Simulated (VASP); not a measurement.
**Single-point calculation, with input and output: Al (part 1 of 2)**

Al (Fm-3m, 27 atoms in the cell), computed with Kohn-Sham DFT of a periodic cell, LDA, VASP PAW LDA potentials, recommended, no spin polarisation (VASP 6.6.1).

The structure derives from an entry of the Crystallography Open Database. It belongs to a series of runs on one base structure; here: grid = ENCUT=600 dk=0.27 cell=3x3x3 ISMEAR=1 SIGMA=0.1 LREAL=Auto EDIFF=1e-06.

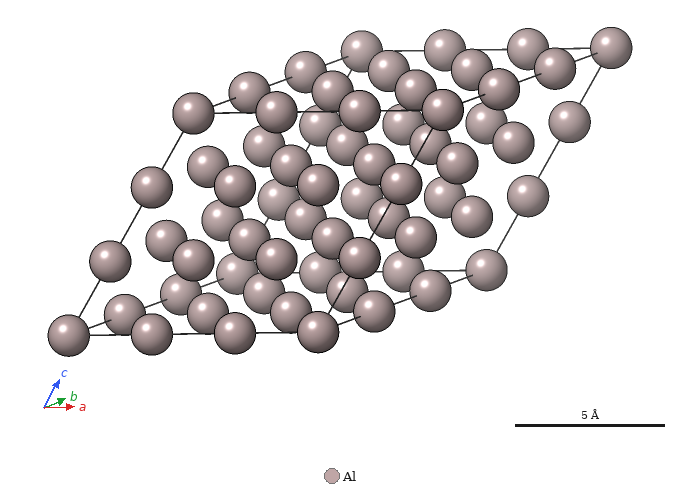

Fig. 1: The input geometry (spheres-only view of the cell of the calculation, seen at an oblique angle).

### INCAR
```
SYSTEM = Al
ALGO = Fast
EDIFF = 1E-6
ENCUT = 600
ISIF = 2
ISMEAR = 1
LASPH = .True.
LCHARG = .False.
LREAL = Auto
LWAVE = .False.
NBANDS = 66
NELM = 120
PREC = Accurate
SIGMA = 0.1
```

### KPOINTS
```
k-points
0
Gamma
  4 4 4
  0 0 0
```

### POSCAR
```
Al
1.0
    0.0000000000      6.0744150000      6.0744150000
    6.0744150000      0.0000000000      6.0744150000
    6.0744150000      6.0744150000      0.0000000000
Al
27
Direct
    0.0000000000      0.0000000000      0.0000000000
    0.0000000000      0.0000000000      0.3333333333
    0.0000000000      0.0000000000      0.6666666667
    0.0000000000      0.3333333333      0.0000000000
    0.0000000000      0.3333333333      0.3333333333
    0.0000000000      0.3333333333      0.6666666667
    0.0000000000      0.6666666667      0.0000000000
    0.0000000000      0.6666666667      0.3333333333
    0.0000000000      0.6666666667      0.6666666667
    0.3333333333      0.0000000000      0.0000000000
    0.3333333333      0.0000000000      0.3333333333
    0.3333333333      0.0000000000      0.6666666667
    0.3333333333      0.3333333333      0.0000000000
    0.3333333333      0.3333333333      0.3333333333
    0.3333333333      0.3333333333      0.6666666667
    0.3333333333      0.6666666667      0.0000000000
    0.3333333333      0.6666666667      0.3333333333
    0.3333333333      0.6666666667      0.6666666667
    0.6666666667      0.0000000000      0.0000000000
    0.6666666667      0.0000000000      0.3333333333
    0.6666666667      0.0000000000      0.6666666667
    0.6666666667      0.3333333333      0.0000000000
    0.6666666667      0.3333333333      0.3333333333
    0.6666666667      0.3333333333      0.6666666667
    0.6666666667      0.6666666667      0.0000000000
    0.6666666667      0.6666666667      0.3333333333
    0.6666666667      0.6666666667      0.6666666667
```

Run on 1 thread of Intel Xeon (Sapphire Rapids), 64 GiB of memory available, shared host.

Launch command:
```bash
cat potpaw_LDA.64/Al/POTCAR > POTCAR
mpirun -np 1 vasp_std > vasp.out
```

### OSZICAR
```
N       E                     dE             d eps       ncg     rms          rms(c)
DAV:   1     0.101010364858E+03    0.10101E+03   -0.30577E+04  1056   0.110E+03
DAV:   2    -0.103127337966E+03   -0.20414E+03   -0.19099E+03  1248   0.140E+02
DAV:   3    -0.113745591184E+03   -0.10618E+02   -0.10168E+02  1328   0.250E+01
DAV:   4    -0.113914337423E+03   -0.16875E+00   -0.16738E+00  1226   0.328E+00
DAV:   5    -0.113915639506E+03   -0.13021E-02   -0.13017E-02  1228   0.350E-01    0.699E+00
RMM:   6    -0.113450980372E+03    0.46466E+00   -0.62388E-02  1064   0.661E-01    0.402E+00
RMM:   7    -0.113151712788E+03    0.29927E+00   -0.14781E-01  1111   0.100E+00    0.559E-01
RMM:   8    -0.113149766936E+03    0.19459E-02   -0.79347E-03  1147   0.281E-01    0.124E-01
RMM:   9    -0.113149868610E+03   -0.10167E-03   -0.10409E-03  1181   0.132E-01    0.609E-02
RMM:  10    -0.113149883269E+03   -0.14658E-04   -0.16841E-04  1190   0.408E-02    0.138E-01
RMM:  11    -0.113149876014E+03    0.72544E-05   -0.24099E-05  1202   0.196E-02    0.429E-02
RMM:  12    -0.113149876547E+03   -0.53296E-06   -0.55419E-06  1154   0.787E-03
   1 F= -.11314988E+03 E0= -.11315584E+03  d E =0.179017E-01
```

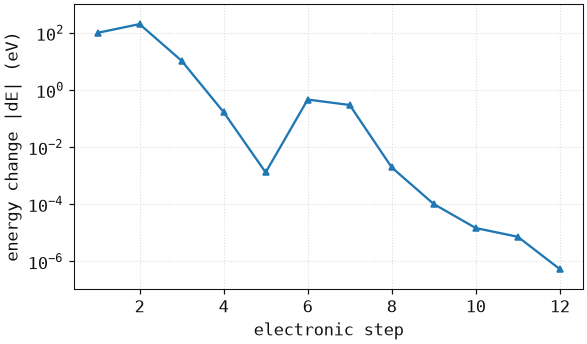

Fig. 2: Convergence of the self-consistent field: energy change |dE| against the electronic step. It takes 12 electronic steps. The density is held fixed in the first few steps, and dE rises again when its update begins.

### Parts of OUTCAR
```
SYSTEM = Al
   EDIFF = 1E-6
   ENCUT = 600
   ISIF = 2
   ISMEAR = 1
   LASPH = .True.
   LREAL = Auto
   NELM = 120
   PREC = Accurate

 Found      8 irreducible k-points:

 Following reciprocal coordinates:
            Coordinates               Weight
  0.000000  0.000000  0.000000      1.000000
  0.250000  0.000000  0.000000      8.000000
  0.500000  0.000000  0.000000      4.000000
  0.250000  0.250000  0.000000      6.000000
  0.500000  0.250000  0.000000     24.000000
 -0.250000  0.250000  0.000000     12.000000
   k-points           NKPTS =      8   k-points in BZ     NKDIM =      8   number of bands    NBANDS=     66
   number of dos      NEDOS =    301   number of ions     NIONS =     27
   total plane-waves  NPLWV = 343000
   dimension x,y,z NGX =    70 NGY =   70 NGZ =   70
   dimension x,y,z NGXF=   140 NGYF=  140 NGZF=  140
   ions per type =              27
   NGX,Y,Z   is equivalent  to a cutoff of  13.55, 13.55, 13.55 a.u.
   NGXF,Y,Z  is equivalent  to a cutoff of  27.09, 27.09, 27.09 a.u.
 SYSTEM =  Al
   PREC   = accura    normal or accurate (medium, high low for compatibility)
   ISTART =      0    job   : 0-new  1-cont  2-samecut
   ICHARG =      2    charge: 1-file 2-atom 10-const
   ISPIN  =      1    spin polarized calculation?
   LNONCOLLINEAR =      F non collinear calculations
   LSORBIT =      F    spin-orbit coupling
   LASPH  =      T    aspherical Exc in radial PAW
   ENCUT  =  600.0 eV  44.10 Ry    6.64 a.u.  17.16 17.16 17.16*2*pi/ulx,y,z
   NELM   =    120;   NELMIN=  2; NELMDL= -5     # of ELM steps
   EDIFF  = 0.1E-05   stopping-criterion for ELM
   LREAL  =      T    real-space projection
   EDIFFG = 0.1E-04   stopping-criterion for IOM
   NSW    =      0    number of steps for IOM
   IBRION =     -1    ionic relax: 0-MD 1-quasi-New 2-CG
   NFREE  =      0    steps in history (QN), initial steepest desc. (CG)
   ISIF   =      2    stress and relaxation
   ISYM   =      2    0-nonsym 1-usesym 2-fastsym
   POTIM  = 0.5000    time-step for ionic-motion
   TEBEG  =    0.0;   TEEND  =   0.0 temperature during run
   PSTRESS=    0.0 pullay stress
   NELECT =      81.0000    total number of electrons
   NUPDOWN=      -1.0000    fix difference up-down
   EMIN   =  10.00;   EMAX   =-10.00  energy-range for DOS
   EFERMI =   0.00;   METHOD = LEGACY
   ISMEAR =     1;   SIGMA  =   0.10  broadening in eV -4-tet -1-fermi 0-gaus
   EFERMI_NEDOS =   21; number of points for ismear=-14 and -15
   IALGO  =     68    algorithm
   IMIX   =      4    mixing-type and parameters
     AMIX     =   0.40;   BMIX     =  1.00
     AMIX_MAG =   1.60;   BMIX_MAG =  1.00
  volume/ion in A,a.u.               =      16.60       112.04
  Fermi-wavevector in a.u.,A,eV,Ry     =   0.925526  1.748991 11.654733  0.856599
  Thomas-Fermi vector in A             =   2.051390
   LORBIT       =      0    0 simple, 1 ext, 2 COOP (PROOUT), +10 PAW based schemes
   GGA     = CA    functional components
   LHFCALC =     F    Hartree Fock is set to
   AEXX    =    0.0000 exact exchange contribution
   IVDW    =     0    specifies the selected vdW correction
   LEPSILON=     F    determine dielectric tensor
   LRPA    =     F    only Hartree local field effects (RPA)
 non-spin polarized calculation
 RMM-DIIS sequential band-by-band and
 Methfessel and Paxton  Order N= 1 SIGMA  =   0.10
  energy-cutoff  :      600.00
  volume of cell :      448.27
 maximum number of plane-waves:     15065
 NGX is ok and might be reduce to    70
   NGX = 35   NGY = 35   NGZ = 35

 number of electron      81.0000000 magnetization

 Free energy of the ion-electron system (eV)
  ---------------------------------------------------
  ext. energy  EPLUGINS =         0.00000000
  ---------------------------------------------------
  free energy    TOTEN  =      -113.14987655 eV

  energy without entropy =     -113.16777823  energy(sigma->0) =     -113.15584378

 E-fermi :   7.5927     XC(G=0): -10.3203     alpha+bet :-14.7099

 val. band max:        7.4917092322   @ k =  -0.2500   0.5000   0.2500
 cond. band min:       7.6710662400   @ k =   0.5000   0.2500   0.0000
 fundamental gap:      0.1793570078
 Fermi energy:         7.5926782060

 k-point     1 :       0.0000    0.0000    0.0000
  band No.  band energies     occupation
      1      -3.3301      2.00000
      2      -0.3596      2.00000
      3      -0.3596      2.00000
      4      -0.3596      2.00000
      5      -0.3596      2.00000
      6      -0.3596      2.00000
      7      -0.3596      2.00000
      8      -0.3596      2.00000
      9      -0.3596      2.00000
     10       0.6149      2.00000
     11       0.6149      2.00000
     12       0.6149      2.00000
     13       0.6149      2.00000
     14       0.6149      2.00000
     15       0.6149      2.00000
     16       4.4501      2.00000
     17       4.4501      2.00000
     18       4.4501      2.00000
     19       4.4501      2.00000
     20       4.4501      2.00000
     21       4.4501      2.00000
     22       4.4501      2.00000
     23       4.4501      2.00000
     24       4.4501      2.00000
     25       4.4501      2.00000
     26       4.4501      2.00000
     27       4.4501      2.00000
     28       6.6789      2.00000
     29       6.6789      2.00000
     30       6.6789      2.00000
     31       6.6789      2.00000
     32       6.6789      2.00000
     33       6.6789      2.00000
     34       6.6789      2.00000
     35       6.6789      2.00000
     36       6.6789      2.00000
     37       6.6789      2.00000
     38       6.6789      2.00000
     39       6.6789      2.00000
     40       8.0783     -0.00000
     41       8.0783     -0.00000
     42       8.0783     -0.00000
     43       8.0783     -0.00000
     44       8.0783     -0.00000
     45       8.0783     -0.00000
     46       8.0783     -0.00000
     47       8.0783     -0.00000
     48       8.0783     -0.00000
     49       8.0783     -0.00000
     50       8.0783     -0.00000
     51       8.0783     -0.00000
     52       8.2168     -0.00000

 k-point     2 :       0.2500    0.0000    0.0000
  band No.  band energies     occupation
      1      -3.1426      2.00000
      2      -1.6516      2.00000
      3      -0.6662      2.00000
      4      -0.6662      2.00000
      5      -0.6662      2.00000
      6      -0.1766      2.00000
      7      -0.1766      2.00000
      8      -0.1766      2.00000
      9       0.3125      2.00000
     10       0.3125      2.00000
     11       0.3125      2.00000
     12       1.2847      2.00000
     13       1.7614      2.00000
     14       1.7614      2.00000
     15       1.7614      2.00000
     16       2.7284      2.00000
     17       2.7284      2.00000
     18       2.7284      2.00000
     19       4.6218      2.00000
     20       4.6218      2.00000
     21       4.6218      2.00000
     22       4.6218      2.00000
     23       4.6218      2.00000
     24       4.6218      2.00000
     25       5.0235      2.00000
     26       5.0235      2.00000
     27       5.0235      2.00000
     28       5.5886      2.00000
     29       5.9734      2.00000
     30       5.9734      2.00000
     31       5.9734      2.00000
     32       5.9734      2.00000
     33       5.9734      2.00000
     34       5.9734      2.00000
     35       6.5004      2.00000
     36       6.5004      2.00000
     37       6.5004      2.00000
     38       6.9027      2.00000
     39       6.9027      2.00000
     40       6.9027      2.00000
     41       7.4570      2.06643
     42       7.4570      2.06643
     43       7.4570      2.06643
     44       8.1955     -0.00000
     45       8.1955     -0.00000
     46       8.1955     -0.00000
     47       9.1221     -0.00000
     48       9.1221     -0.00000
     49       9.1221     -0.00000
     50       9.1221     -0.00000
     51       9.1221     -0.00000
     52       9.1221     -0.00000

 k-point     3 :       0.5000    0.0000    0.0000
  band No.  band energies     occupation
      1      -2.5816      2.00000
      2      -2.5816      2.00000
      3      -0.6049      2.00000
      4      -0.6049      2.00000
      5      -0.6049      2.00000
      6      -0.6049      2.00000
      7      -0.6049      2.00000
      8      -0.6049      2.00000
      9       1.3447      2.00000
     10       1.3447      2.00000
     11       1.3447      2.00000
     12       1.3447      2.00000
     13       1.3447      2.00000
     14       1.3447      2.00000
     15       3.2038      2.00000
     16       3.2473      2.00000
     17       3.2473      2.00000
     18       3.2473      2.00000
     19       3.2473      2.00000
     20       3.2473      2.00000
     21       3.2473      2.00000
     22       3.3407      2.00000
     23       5.0437      2.00000
     24       5.0437      2.00000
     25       5.0437      2.00000
     26       5.0437      2.00000
     27       5.0437      2.00000
     28       5.0437      2.00000
     29       5.2487      2.00000
     30       5.2487      2.00000
     31       5.2487      2.00000
     32       5.2487      2.00000
     33       5.2487      2.00000
     34       5.2487      2.00000
     35       7.0291      2.00000
     36       7.0291      2.00000
     37       7.0292      2.00000
     38       7.0292      2.00000
     39       7.0292      2.00000
     40       7.0292      2.00000
     41       8.7792     -0.00000
     42       8.7792     -0.00000
     43       8.7792     -0.00000
     44       8.7792     -0.00000
     45       8.7792     -0.00000
     46       8.7792     -0.00000
     47       9.1821     -0.00000
     48       9.1821     -0.00000
     49       9.1821     -0.00000
     50       9.1821     -0.00000
     51       9.1821     -0.00000
     52       9.1821     -0.00000
```
